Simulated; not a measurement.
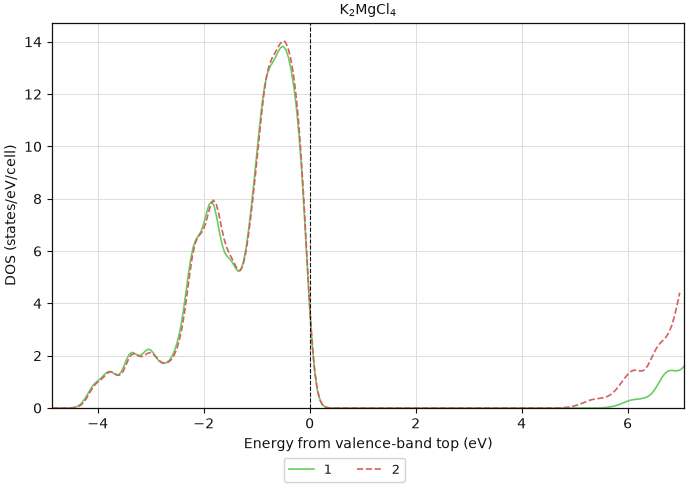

Total densities of states of K2MgCl4, space group I4/mmm (No. 139), 7 atoms in the cell, by two methods on the same cell. The curves are built from the levels of the k mesh with Gaussians 0.3 eV wide, which also blur the band edges. Each is counted from its own valence-band top.

Question: Which curve is which? The methods: r2SCAN, PBE.

Answer: 1 is r2SCAN; 2 is PBE. r2SCAN gives a gap of 5.69 eV and PBE gives a gap of 4.92 eV.

Settings. r2SCAN: DFT, r2SCAN, plane waves, PAW, no spin polarisation, 8×8×8 k mesh, 500 eV cutoff. PBE: DFT, PBE, plane waves, PAW, no spin polarisation, 8×8×8 k mesh, 420 eV cutoff, Fermi-Dirac smearing of 0.02 eV.

Timing: of two timed runs behind this (inputs of 7 atoms), the shorter took 8.5 s of wall time and the longer 18 s, on 4 threads of Arm Neoverse V1. The hosts were shared with other jobs. The program was a development build.
